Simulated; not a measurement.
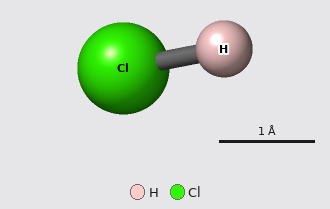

The starting structure (ball-and-stick view, seen at a tilt). Bond lengths as drawn: Cl–H 1.28 Å.

## HCl: geometry relaxation

System: HCl.
Method: RKS PBE0-D4/def2-TZVP.

Figures and captions count atoms from 1; the log counts them from 0 in places.

**Input**
```yaml
crystal:
  periodic: [false, false, false]
  atoms:
    - {symbol: H, position_ang: [1.797656, 1.401792, 0.449508]}
    - {symbol: Cl, position_ang: [2.597436, 2.330779, 0.075760]}
basis:
  gaussian: {orbitals: def2-TZVP}
hamiltonian: {xc: pbe0, dispersion: d4}
relax: {f_tol: 0.005, max_steps: 200}
```

Machine: 4 threads of Arm Neoverse V1, 23 GiB of memory available, shared host.

Launch command:
```bash
dft run in.yaml --threads 4 --pin off --events-out ev --progress --plain --max-ram 9574MiB
```

**What the program printed**
```
Functional definition: PBE0
  name "PBE0"
  cite "Adamo & Barone, J. Chem. Phys. 110, 6158 (1999) doi:10.1063/1.478522"
  cite "Perdew, Burke & Ernzerhof, Phys. Rev. Lett. 77, 3865 (1996) doi:10.1103/PhysRevLett.77.3865"
  parent pbe
  parameter a = 0.25
  parameter kappa = 0.804
  parameter beta = 0.06672455060314922
  exchange = (1 - a)*pbe_x(kappa = kappa, mu = beta*pi^2/3) + a*exact_x
  correlation = pbe_c(beta = beta)
312 factors; their error is unknown
mean field evaluation 1: about -12535.0599 eV, gradient 9.4e0 eV
mean field evaluation 2: about -12535.1412 eV, gradient 8.7e0 eV
mean field evaluation 4: about -12535.2777 eV, gradient 2.2e-1 eV
mean field evaluation 8: about -12535.3163 eV, gradient 5.6e-4 eV
mean field -12535.31634113 eV, -460.6643787941 hartree, gradient 4.2e-5 eV, S^2 0.000000; 0 other end points of the search recorded, 0 dependent functions left out
the calculation of the forces begins
reference -12535.31635649 eV, -460.6643793585 hartree; 9, 9 occupied and 34, 34 virtual orbitals, 312 factors
relax step   1: F+E_penalty+E_count = -12535.32092116 eV  Δ(F+E_penalty+E_count) = +0.000e0 eV  max|allowed force component| = 6.229e-2 eV/Å  Δτ_max = 0.0000 Å  (21 SCF iters, accepted)
these checks for a lower state are left out or cut short: starts, cluster_reference, orbital_swaps, neighbouring_geometries, increment
312 factors; their error is unknown
mean field evaluation 16: about -12535.3164 eV, gradient 9.9e-5 eV
mean field -12535.31643854 eV, -460.6643823736 hartree, gradient 6.3e-6 eV, S^2 0.000000; 0 other end points of the search recorded, 0 dependent functions left out
the calculation of the forces begins
reference -12535.31645389 eV, -460.6643829377 hartree; 9, 9 occupied and 34, 34 virtual orbitals, 312 factors
relax step   2: F+E_penalty+E_count = -12535.32101731 eV  Δ(F+E_penalty+E_count) = -9.614e-5 eV  max|allowed force component| = 2.538e-2 eV/Å  Δτ_max = 0.0008 Å  (19 SCF iters, accepted)
these checks for a lower state are left out or cut short: starts, cluster_reference, orbital_swaps, neighbouring_geometries, increment
312 factors; their error is unknown
mean field -12535.31645841 eV, -460.6643831039 hartree, gradient 6.9e-5 eV, S^2 0.000000; 0 other end points of the search recorded, 0 dependent functions left out
the calculation of the forces begins
reference -12535.31647375 eV, -460.6643836678 hartree; 9, 9 occupied and 34, 34 virtual orbitals, 312 factors
relax step   3: F+E_penalty+E_count = -12535.32103631 eV  Δ(F+E_penalty+E_count) = -1.901e-5 eV  max|allowed force component| = 1.085e-4 eV/Å  Δτ_max = 0.0005 Å  (17 SCF iters, accepted)
312 factors; their error is unknown
mean field evaluation 32: about -12535.3165 eV, gradient 8.5e-2 eV
```

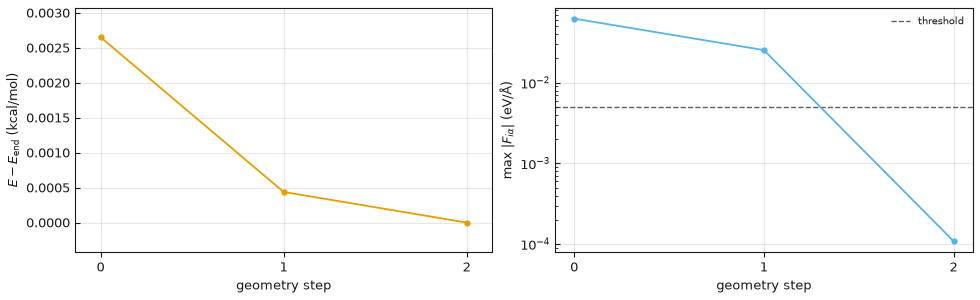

Progress of the relaxation, step by step (the first geometry is step 0 here and step 1 in the log). Over 2 geometry steps the energy falls by next to nothing (0.0 kcal/mol). Largest force component: 0.062 eV/Å at the start, 0.00011 eV/Å at the end. No atom moves by more than 0.005 Å after the best rigid fit.

```
mean field -12535.31645841 eV, -460.6643831039 hartree, gradient 6.9e-5 eV, S^2 0.000000; 1 other end points of the search recorded, 0 dependent functions left out
the calculation of the forces begins
reference -12535.31647375 eV, -460.6643836678 hartree; 9, 9 occupied and 34, 34 virtual orbitals, 312 factors
Total energy: -12535.32105166 eV, -460.6645519027 hartree
Atom 0 at     1.798492     1.402763     0.449117 Å, force    -0.000093    -0.000109     0.000044 eV/Å
Atom 1 at     2.596600     2.329808     0.076151 Å, force     0.000093     0.000109    -0.000044 eV/Å
Dipole moment:    -0.163891    -0.190368     0.076588 e Å
```

**Trajectory as extended XYZ (Å, eV, eV/Å), 3 frames, from step=1 to step=3**
```
2
Properties=species:S:1:pos:R:3:forces:R:3 step=1 energy=-12535.32092
H     1.7977    1.4018    0.4495    0.0536   0.0623  -0.0251
Cl    2.5974    2.3308    0.0758   -0.0536  -0.0623   0.0251
2
Properties=species:S:1:pos:R:3:forces:R:3 step=2 energy=-12535.32102
H     1.7982    1.4024    0.4493    0.0219   0.0254  -0.0102
Cl    2.5969    2.3302    0.0760   -0.0219  -0.0254   0.0102
2
Properties=species:S:1:pos:R:3:forces:R:3 step=3 energy=-12535.32104
H     1.7985    1.4028    0.4491   -0.0001  -0.0001   0.0000
Cl    2.5966    2.3298    0.0762    0.0001   0.0001   0.0000
```

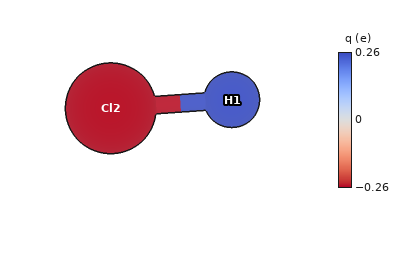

Mulliken charges, as the colour of each atom (ball-and-stick view, seen at an oblique angle; atoms are numbered from 1 in the order of the input). By element: H +0.25 and Cl −0.25 e.

**Summary**

```tsv
quantity	value
outcome	converged
total energy	−12535.3211 eV
mean-field energy	−12535.3165 eV
dispersion energy	−0.0046 eV
SCF solution under orbital rotations	stable
largest force (length of the vector) at the end	under 0.001 eV/Å
dipole moment	1.26 D
peak memory	0.49 GiB
```

Timing: the PBE0-D4/def2-TZVP relaxation behind this (2 atoms in its input) needed 0.5 s on 4 threads of Arm Neoverse V1. The machine was shared with other jobs. The program was a development build.
